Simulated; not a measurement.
## Molecular dynamics, with input and output: C3H7Cl (part 1 of 2)

C3H7Cl, SMILES CCCCl, computed with RKS PBE-d3bjatm/def2-SVP.

The geometry comes from this level: PBE0-D4/def2-TZVP. Figures and captions count atoms from 1; the log counts them from 0 in places.

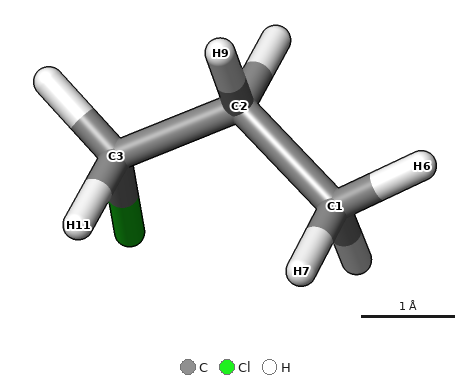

Figure 1. The structure as given in the input (stick view, seen at a tilt; atoms are numbered from 1 in the order of the input). Bond lengths as drawn: C–C 1.51 to 1.52 Å, C–Cl 1.79 Å and C–H 1.09 to 1.10 Å.

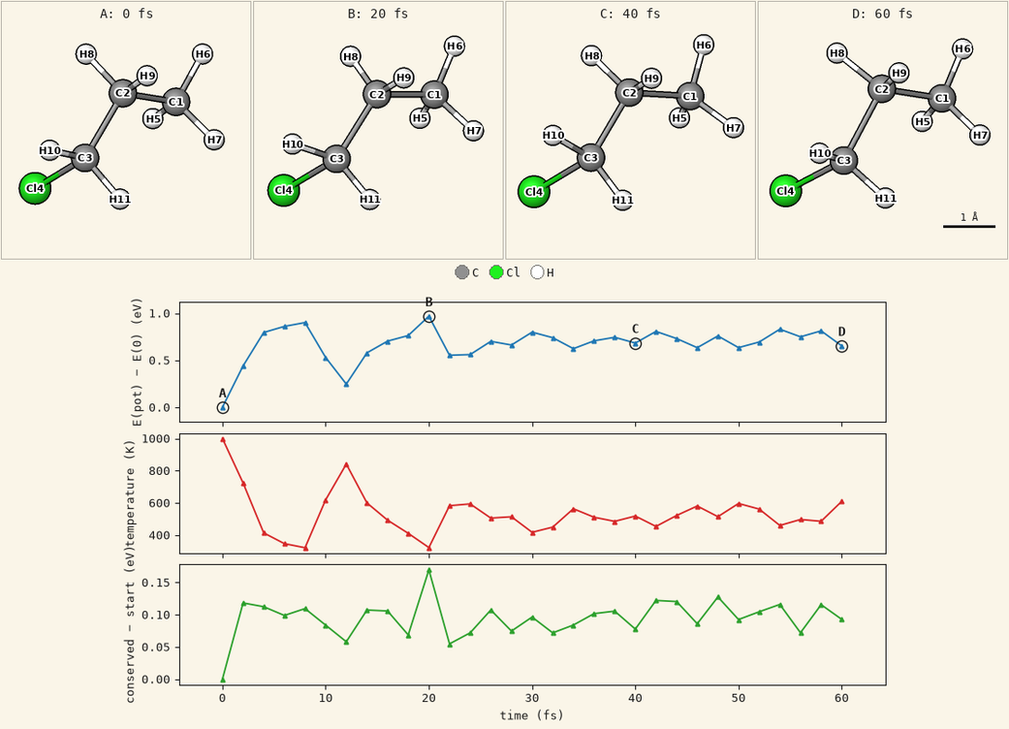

Figure 2. Frames of the molecular dynamics (ball-and-stick, seen at a tilt) above the curves, on which the letters mark them. The trajectory kept here has 31 frames over 60 fs. The temperature starts at 1000 K, ranges from 321 to 1000 K and averages 514 K over the second half. The potential energy ends 0.653 eV above its first value. The conserved quantity stays within 0.17 eV. After an unweighted best fit of the last frame on the first, the root-mean-square displacement is 0.19 Å, and H10 has moved furthest (0.31 Å).

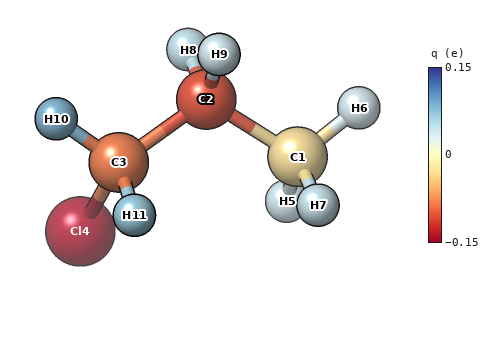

Figure 3. Mulliken charges, as the colour of each atom (ball-and-stick view, seen at a tilt; atoms are numbered from 1 in the order of the input). By element: C −0.11 to −0.03, Cl −0.14 and H +0.03 to +0.08 e.

The input that produced these results follows, with the program's output.

### Input
```yaml
crystal:
  periodic: [false, false, false]
  atoms:
    - {symbol: C, position_ang: [-0.811366, 1.003974, 0.042623]}
    - {symbol: C, position_ang: [-0.136306, -0.246827, 0.573601]}
    - {symbol: C, position_ang: [0.973151, -0.768084, -0.310508]}
    - {symbol: Cl, position_ang: [0.367723, -1.319749, -1.901777]}
    - {symbol: H, position_ang: [-1.275777, 0.816045, -0.927035]}
    - {symbol: H, position_ang: [-1.587956, 1.349320, 0.727738]}
    - {symbol: H, position_ang: [-0.090532, 1.816733, -0.083207]}
    - {symbol: H, position_ang: [-0.872074, -1.041799, 0.726571]}
    - {symbol: H, position_ang: [0.310934, -0.042504, 1.553995]}
    - {symbol: H, position_ang: [1.471519, -1.627163, 0.136704]}
    - {symbol: H, position_ang: [1.715982, 0.003155, -0.518106]}
basis:
  gaussian: {orbitals: def2-SVP}
hamiltonian: {xc: {name: PBE}, dispersion: d3bjatm}
md: {timestep: 2 fs, n_steps: 30, ensemble: nvt_nose_hoover, temperature: 1000, initial_velocities: maxwell_boltzmann, seed: 5}
```

Launched with:
```bash
dft run in.yaml --threads 2 --pin off --events-out ev --progress --plain --max-ram 4352MiB
```

### Log
```
Functional definition: PBE
  name "PBE"
  cite "Perdew, Burke & Ernzerhof, Phys. Rev. Lett. 77, 3865 (1996) doi:10.1103/PhysRevLett.77.3865"
  parent pbe
  parameter kappa = 0.804
  parameter beta = 0.06672455060314922
  exchange = pbe_x(kappa = kappa, mu = beta*pi^2/3)
  correlation = pbe_c(beta = beta)
1075 factors; their error is unknown
mean field evaluation 1: about -15721.9467 eV, gradient 6.2e1 eV
mean field evaluation 2: about -15705.8314 eV, gradient 9.8e1 eV
mean field evaluation 4: about -15732.0148 eV, gradient 4.8e0 eV
mean field evaluation 8: about -15732.0705 eV, gradient 2.2e-1 eV
mean field evaluation 16: about -15732.0179 eV, gradient 2.4e-4 eV
mean field -15732.01788676 eV, -578.1409937936 hartree, gradient 1.1e-5 eV, S^2 0.000000; 0 other end points of the search recorded, 0 dependent functions left out
the calculation of the forces begins
reference -15732.01791690 eV, -578.1409949013 hartree; 21, 21 occupied and 74, 74 virtual orbitals, 1075 factors
md step     0: t =     0.00 fs  T =  1000.0 K  F+E_penalty+E_count = -15732.23521181 eV  E_kin = 1.163340 eV  conserved = -15731.07187182 eV  (28 SCF iters)
these checks for a lower state are left out or cut short: starts, cluster_reference, orbital_swaps, neighbouring_geometries, increment
1075 factors; their error is unknown
mean field -15731.58095149 eV, -578.1249367186 hartree, gradient 1.9e-5 eV, S^2 0.000000; 0 other end points of the search recorded, 0 dependent functions left out
the calculation of the forces begins
reference -15731.58098158 eV, -578.1249378245 hartree; 21, 21 occupied and 74, 74 virtual orbitals, 1075 factors
md step     1: t =     2.00 fs  T =   723.6 K  F+E_penalty+E_count = -15731.79545563 eV  E_kin = 0.841819 eV  conserved = -15730.95365971 eV  (28 SCF iters, 5 dispersion substeps)
[... from here on the SCF iterations and repeated set-up lines of each step are left out, up to the last step ...]
md step     2: t =     4.00 fs  T =   413.3 K  F+E_penalty+E_count = -15731.44018709 eV  E_kin = 0.480791 eV  conserved = -15730.95957043 eV  (28 SCF iters, 5 dispersion substeps)
md step     3: t =     6.00 fs  T =   346.4 K  F+E_penalty+E_count = -15731.37565112 eV  E_kin = 0.403029 eV  conserved = -15730.97310030 eV  (28 SCF iters, 5 dispersion substeps)
md step     4: t =     8.00 fs  T =   320.9 K  F+E_penalty+E_count = -15731.33485252 eV  E_kin = 0.373319 eV  conserved = -15730.96248180 eV  (29 SCF iters, 5 dispersion substeps)
md step     5: t =    10.00 fs  T =   618.6 K  F+E_penalty+E_count = -15731.70580235 eV  E_kin = 0.719643 eV  conserved = -15730.98807164 eV  (28 SCF iters, 5 dispersion substeps)
md step     6: t =    12.00 fs  T =   841.1 K  F+E_penalty+E_count = -15731.98873742 eV  E_kin = 0.978513 eV  conserved = -15731.01388294 eV  (28 SCF iters, 5 dispersion substeps)
md step     7: t =    14.00 fs  T =   599.5 K  F+E_penalty+E_count = -15731.65667545 eV  E_kin = 0.697470 eV  conserved = -15730.96472035 eV  (28 SCF iters, 5 dispersion substeps)
md step     8: t =    16.00 fs  T =   492.3 K  F+E_penalty+E_count = -15731.53173343 eV  E_kin = 0.572677 eV  conserved = -15730.96617886 eV  (29 SCF iters, 5 dispersion substeps)
md step     9: t =    18.00 fs  T =   410.7 K  F+E_penalty+E_count = -15731.47247735 eV  E_kin = 0.477808 eV  conserved = -15731.00333632 eV  (29 SCF iters, 5 dispersion substeps)
md step    10: t =    20.00 fs  T =   322.1 K  F+E_penalty+E_count = -15731.26695243 eV  E_kin = 0.374755 eV  conserved = -15730.90232243 eV  (30 SCF iters, 5 dispersion substeps)
md step    11: t =    22.00 fs  T =   582.3 K  F+E_penalty+E_count = -15731.68234997 eV  E_kin = 0.677390 eV  conserved = -15731.01718165 eV  (28 SCF iters, 5 dispersion substeps)
md step    12: t =    24.00 fs  T =   593.4 K  F+E_penalty+E_count = -15731.67512714 eV  E_kin = 0.690271 eV  conserved = -15731.00004118 eV  (29 SCF iters, 5 dispersion substeps)
md step    13: t =    26.00 fs  T =   505.2 K  F+E_penalty+E_count = -15731.53415186 eV  E_kin = 0.587684 eV  conserved = -15730.96464301 eV  (28 SCF iters, 5 dispersion substeps)
md step    14: t =    28.00 fs  T =   513.4 K  F+E_penalty+E_count = -15731.57331483 eV  E_kin = 0.597209 eV  conserved = -15730.99730009 eV  (28 SCF iters, 5 dispersion substeps)
md step    15: t =    30.00 fs  T =   417.0 K  F+E_penalty+E_count = -15731.43655128 eV  E_kin = 0.485168 eV  conserved = -15730.97556004 eV  (29 SCF iters, 5 dispersion substeps)
md step    16: t =    32.00 fs  T =   449.2 K  F+E_penalty+E_count = -15731.49545750 eV  E_kin = 0.522580 eV  conserved = -15731.00008164 eV  (28 SCF iters, 5 dispersion substeps)
md step    17: t =    34.00 fs  T =   563.1 K  F+E_penalty+E_count = -15731.61202174 eV  E_kin = 0.655117 eV  conserved = -15730.98792475 eV  (28 SCF iters, 5 dispersion substeps)
md step    18: t =    36.00 fs  T =   510.5 K  F+E_penalty+E_count = -15731.52890164 eV  E_kin = 0.593914 eV  conserved = -15730.97029681 eV  (28 SCF iters, 5 dispersion substeps)
md step    19: t =    38.00 fs  T =   484.9 K  F+E_penalty+E_count = -15731.49095676 eV  E_kin = 0.564091 eV  conserved = -15730.96640063 eV  (30 SCF iters, 5 dispersion substeps)
md step    20: t =    40.00 fs  T =   517.9 K  F+E_penalty+E_count = -15731.55262459 eV  E_kin = 0.602470 eV  conserved = -15730.99421210 eV  (29 SCF iters, 5 dispersion substeps)
md step    21: t =    42.00 fs  T =   453.5 K  F+E_penalty+E_count = -15731.42873694 eV  E_kin = 0.527610 eV  conserved = -15730.94980808 eV  (29 SCF iters, 5 dispersion substeps)
md step    22: t =    44.00 fs  T =   521.4 K  F+E_penalty+E_count = -15731.50446857 eV  E_kin = 0.606524 eV  conserved = -15730.95154186 eV  (28 SCF iters, 5 dispersion substeps)
md step    23: t =    46.00 fs  T =   580.3 K  F+E_penalty+E_count = -15731.60157664 eV  E_kin = 0.675061 eV  conserved = -15730.98594456 eV  (28 SCF iters, 5 dispersion substeps)
md step    24: t =    48.00 fs  T =   513.9 K  F+E_penalty+E_count = -15731.47679509 eV  E_kin = 0.597863 eV  conserved = -15730.94440114 eV  (28 SCF iters, 5 dispersion substeps)
md step    25: t =    50.00 fs  T =   596.1 K  F+E_penalty+E_count = -15731.60101021 eV  E_kin = 0.693467 eV  conserved = -15730.97942295 eV  (28 SCF iters, 5 dispersion substeps)
md step    26: t =    52.00 fs  T =   561.2 K  F+E_penalty+E_count = -15731.54138941 eV  E_kin = 0.652818 eV  conserved = -15730.96738795 eV  (28 SCF iters, 5 dispersion substeps)
md step    27: t =    54.00 fs  T =   459.5 K  F+E_penalty+E_count = -15731.40542377 eV  E_kin = 0.534571 eV  conserved = -15730.95602790 eV  (28 SCF iters, 5 dispersion substeps)
md step    28: t =    56.00 fs  T =   496.5 K  F+E_penalty+E_count = -15731.48610436 eV  E_kin = 0.577602 eV  conserved = -15730.99989926 eV  (28 SCF iters, 5 dispersion substeps)
md step    29: t =    58.00 fs  T =   485.3 K  F+E_penalty+E_count = -15731.42292064 eV  E_kin = 0.564581 eV  conserved = -15730.95638322 eV  (28 SCF iters, 5 dispersion substeps)
these checks for a lower state are left out or cut short: starts, cluster_reference, orbital_swaps, neighbouring_geometries, increment
1075 factors; their error is unknown
mean field -15731.37186634 eV, -578.1172529810 hartree, gradient 2.4e-5 eV, S^2 0.000000; 0 other end points of the search recorded, 0 dependent functions left out
the calculation of the forces begins
reference -15731.37189653 eV, -578.1172540906 hartree; 21, 21 occupied and 74, 74 virtual orbitals, 1075 factors
1075 factors; their error is unknown
mean field evaluation 256: about -15731.2707 eV, gradient 8.1e0 eV
mean field -15731.37186634 eV, -578.1172529810 hartree, gradient 3.1e-5 eV, S^2 0.000000; 1 other end points of the search recorded, 0 dependent functions left out
the calculation of the forces begins
reference -15731.37189653 eV, -578.1172540906 hartree; 21, 21 occupied and 74, 74 virtual orbitals, 1075 factors
md step    30: t =    60.00 fs  T =   609.4 K  F+E_penalty+E_count = -15731.58243863 eV  E_kin = 0.708989 eV  conserved = -15730.97919228 eV  (29 SCF iters, 5 dispersion substeps)
Total energy: -15731.58246882 eV, -578.1249924797 hartree
Atom 0 at    -0.805830     1.141078     0.206607 Å, force     0.655182    -0.705574    -1.623939 eV/Å
Atom 1 at    -0.253158    -0.207884     0.603172 Å, force     2.432719    -2.278354    -0.135411 eV/Å
Atom 2 at     0.940143    -0.693309    -0.393385 Å, force     0.276469    -0.420688     2.891608 eV/Å
Atom 3 at     0.413697    -1.421152    -1.956008 Å, force     0.092996     0.047357     0.568766 eV/Å
Atom 4 at    -1.211345     1.047058    -0.852315 Å, force     0.193648     0.330149     0.764691 eV/Å
Atom 5 at    -1.606636     1.363328     0.880477 Å, force    -0.984962     0.839861     0.687565 eV/Å
Atom 6 at     0.025236     1.916943     0.211989 Å, force    -0.807228    -0.476777     0.110577 eV/Å
Atom 7 at    -0.915748    -1.151726     0.683544 Å, force     0.111264     1.506377    -0.073422 eV/Å
Atom 8 at     0.315191    -0.154619     1.606813 Å, force    -0.781370     0.052320    -0.861728 eV/Å
Atom 9 at     1.670620    -1.396948     0.303763 Å, force    -1.565903     1.132414    -2.083472 eV/Å
Atom 10 at     1.497660     0.227228    -0.629182 Å, force     0.377184    -0.027085    -0.245234 eV/Å
Dipole moment:     0.048950     0.180262     0.314665 e Å
```

### Trajectory as extended XYZ (Å, eV, eV/Å), 31 frames, from step=0 to step=30
```
11
Properties=species:S:1:pos:R:3:forces:R:3 step=0 time_fs=0.0 energy=-15732.23521 temperature=1000.0
C    -0.8114    1.0040    0.0426    0.0782  -0.2021   0.1580
C    -0.1363   -0.2468    0.5736    0.0990   0.2274  -0.2431
C     0.9732   -0.7681   -0.3105   -0.3257  -0.0228  -0.0120
Cl    0.3677   -1.3197   -1.9018   -0.1619  -0.1461  -0.4537
H    -1.2758    0.8160   -0.9270   -0.2206  -0.1066  -0.5079
H    -1.5880    1.3493    0.7277   -0.4018   0.1979   0.3296
H    -0.0905    1.8167   -0.0832    0.3465   0.4184  -0.0715
H    -0.8721   -1.0418    0.7266   -0.3622  -0.4197   0.0944
H     0.3109   -0.0425    1.5540    0.2028   0.0842   0.4971
H     1.4715   -1.6272    0.1367    0.3106  -0.4474   0.2728
H     1.7160    0.0032   -0.5181    0.4353   0.4167  -0.0638
11
Properties=species:S:1:pos:R:3:forces:R:3 step=1 time_fs=2.0 energy=-15731.79546 temperature=723.6
C    -0.8160    1.0274    0.0352   -0.9779   0.0669   2.0317
C    -0.1342   -0.2356    0.5753   -0.9593  -1.8978   0.0285
C     0.9601   -0.7806   -0.3137    0.4597   3.4599  -1.2487
Cl    0.3705   -1.3255   -1.9065   -0.0291  -0.1619  -0.2082
H    -1.3185    0.7964   -0.9184    0.0894   0.3182  -0.2223
H    -1.6120    1.3611    0.8092    0.7191  -0.3948  -1.0610
H    -0.1045    1.8920    0.0029   -0.1329  -0.4092  -0.4243
H    -0.8364   -1.1925    0.7621    0.6845   2.0018  -0.4738
H     0.3080   -0.0983    1.5736    0.2038   0.3638   0.3037
H     1.4996   -1.5208    0.1483    1.2365  -2.9667   1.3681
H     1.8257   -0.0258   -0.4871   -1.2937  -0.3803  -0.0937
11
Properties=species:S:1:pos:R:3:forces:R:3 step=2 time_fs=4.0 energy=-15731.44019 temperature=413.3
C    -0.8238    1.0510    0.0342   -1.1232  -0.2345   2.4797
C    -0.1353   -0.2304    0.5771   -0.5343  -2.2759   0.5478
C     0.9485   -0.7821   -0.3208    3.0634   1.4121   0.4402
Cl    0.3732   -1.3314   -1.9116    0.0383  -0.1471  -0.0524
H    -1.3577    0.7890   -0.9182    0.4792   0.6749   0.2710
H    -1.6084    1.3577    0.8501    0.7263  -0.4502  -1.3668
H    -0.1237    1.9517    0.0727   -0.3958  -0.9645  -0.7435
H    -0.7745   -1.2665    0.7795    0.3824   2.6491  -0.6522
H     0.3129   -0.1402    1.6049   -0.0356   0.5253  -0.4244
H     1.5750   -1.5281    0.2123   -0.7397  -0.9175  -0.1641
H     1.8860   -0.0694   -0.4597   -1.8608  -0.2716  -0.3353
11
Properties=species:S:1:pos:R:3:forces:R:3 step=3 time_fs=6.0 energy=-15731.37565 temperature=346.4
C    -0.8351    1.0739    0.0412   -0.4444  -1.2979   1.9174
C    -0.1380   -0.2326    0.5807    0.3434  -1.2901   0.4103
C     0.9467   -0.7789   -0.3266    3.6253  -0.4206   1.6459
Cl    0.3759   -1.3375   -1.9166    0.0597  -0.1156   0.0644
H    -1.3786    0.8074   -0.9077    0.5736   0.7449   0.3128
H    -1.5771    1.3371    0.8386   -0.2630  -0.1045  -0.4908
H    -0.1579    1.9744    0.1141   -0.0869  -0.7475  -0.8887
H    -0.6979   -1.2391    0.7719   -0.6297   1.8046  -0.5050
H     0.3165   -0.1620    1.6199   -0.0844   0.6601  -0.7133
H     1.6221   -1.5704    0.2700   -1.8781   0.3583  -1.1676
H     1.8750   -0.1234   -0.4451   -1.2158   0.4083  -0.5854
11
Properties=species:S:1:pos:R:3:forces:R:3 step=4 time_fs=8.0 energy=-15731.33485 temperature=320.9
C    -0.8479    1.0927    0.0544    0.8327  -2.6926   0.8123
C    -0.1396   -0.2389    0.5856    2.0178   2.0691  -0.7657
C     0.9566   -0.7772   -0.3271    1.4755  -1.9331   1.9988
Cl    0.3788   -1.3437   -1.9216    0.0618  -0.0705   0.1640
H    -1.3776    0.8543   -0.8851    0.2942   0.4842  -0.2078
H    -1.5558    1.3125    0.8083   -1.7433   0.4029   1.1140
H    -0.1955    1.9685    0.1214    0.5962   0.0898  -0.7647
H    -0.6454   -1.1425    0.7450   -2.6268  -1.3815   0.0812
H     0.3168   -0.1586    1.6076    0.1023   0.7047  -0.3258
H     1.5973   -1.5991    0.2831   -1.7645   0.5959  -1.2896
H     1.8174   -0.1618   -0.4529    0.7540   1.7311  -0.8168
11
Properties=species:S:1:pos:R:3:forces:R:3 step=5 time_fs=10.0 energy=-15731.70580 temperature=618.6
C    -0.8581    1.1028    0.0703    0.6318  -2.7362   1.4558
C    -0.1348   -0.2386    0.5881    1.8295   2.8344  -1.6245
C     0.9712   -0.7816   -0.3211   -0.2142  -1.2803   1.1794
Cl    0.3817   -1.3500   -1.9264    0.0283  -0.0328   0.2069
H    -1.3653    0.9198   -0.8706   -0.0711   0.0794  -0.7613
H    -1.6013    1.3033    0.8207   -1.0820   0.3330   0.6600
H    -0.2103    1.9661    0.0995    0.8118   0.5360  -0.4275
H    -0.6935   -1.0989    0.7211   -2.6676  -1.8846   0.2395
H     0.3210   -0.1281    1.5828    0.2600   0.5624   0.3117
H     1.5049   -1.6050    0.2467   -0.6536  -0.0747  -0.6298
H     1.7886   -0.1339   -0.4920    1.1270   1.6633  -0.6103
11
Properties=species:S:1:pos:R:3:forces:R:3 step=6 time_fs=12.0 energy=-15731.98874 temperature=841.1
C    -0.8662    1.1041    0.0908   -0.1729  -1.3424   1.7439
C    -0.1241   -0.2292    0.5853   -1.1590  -0.0677  -1.3052
C     0.9852   -0.7902   -0.3114   -0.5850   2.6882  -1.2339
Cl    0.3846   -1.3563   -1.9310   -0.0419   0.0158   0.1942
H    -1.3557    0.9884   -0.8851    0.0188  -0.2036  -0.3051
H    -1.6882    1.3069    0.8583    0.6867   0.0289  -0.7203
H    -0.1941    1.9841    0.0612    0.1149  -0.1032   0.0217
H    -0.8438   -1.1273    0.7065    0.4202   1.2771  -0.0487
H     0.3352   -0.0761    1.5699    0.1064   0.2205   0.4381
H     1.3873   -1.6137    0.1862    1.1753  -2.0352   0.8921
H     1.8030   -0.0422   -0.5545   -0.5635  -0.4783   0.3231
11
Properties=species:S:1:pos:R:3:forces:R:3 step=7 time_fs=14.0 energy=-15731.65668 temperature=599.5
C    -0.8749    1.1011    0.1169   -0.2458  -0.0545   0.3359
C    -0.1170   -0.2200    0.5783   -2.3789  -0.5984  -0.4585
C     0.9972   -0.7902   -0.3056   -0.3518   2.4285  -1.3814
Cl    0.3875   -1.3626   -1.9354   -0.1226   0.1198   0.1038
H    -1.3454    1.0493   -0.9114    0.2828  -0.4543   0.6313
H    -1.7490    1.3115    0.8684    1.4287  -0.0809  -1.0465
H    -0.1734    1.9983    0.0236   -0.5363  -0.7116   0.4887
H    -0.9782   -1.1069    0.6899    2.0416   1.9633  -0.0136
H     0.3535   -0.0155    1.5738   -0.2855  -0.2250  -0.1115
H     1.3147   -1.7004    0.1598    1.1603  -0.7519   0.5080
H     1.7958    0.0312   -0.6047   -0.9925  -1.6350   0.9437
11
Properties=species:S:1:pos:R:3:forces:R:3 step=8 time_fs=16.0 energy=-15731.53173 temperature=492.3
C    -0.8844    1.0979    0.1441    0.5677   0.4464  -1.3869
C    -0.1177   -0.2126    0.5698   -2.3353  -0.1041   0.2333
C     1.0082   -0.7823   -0.3042   -0.7703  -0.5295  -0.3664
Cl    0.3902   -1.3688   -1.9397   -0.1697   0.2301   0.0009
H    -1.3242    1.0929   -0.9135    0.2300  -0.6938   0.8990
H    -1.7551    1.3131    0.8385    0.9018   0.0301  -0.3321
H    -0.1732    1.9852    0.0048   -0.5869  -0.5844   0.7941
H    -1.0345   -1.0111    0.6728    2.3011   1.2380   0.1347
H     0.3609    0.0364    1.5734   -0.5084  -0.5777  -0.5010
H     1.2864   -1.8160    0.1528    0.6342   1.9136  -0.3959
H     1.7506    0.0421   -0.6188   -0.2642  -1.3687   0.9203
```

The run behind this (11 atoms in its input) took 49 s of wall time on 2 threads of Arm Neoverse V1. The host was shared with other jobs. The program was a development build.
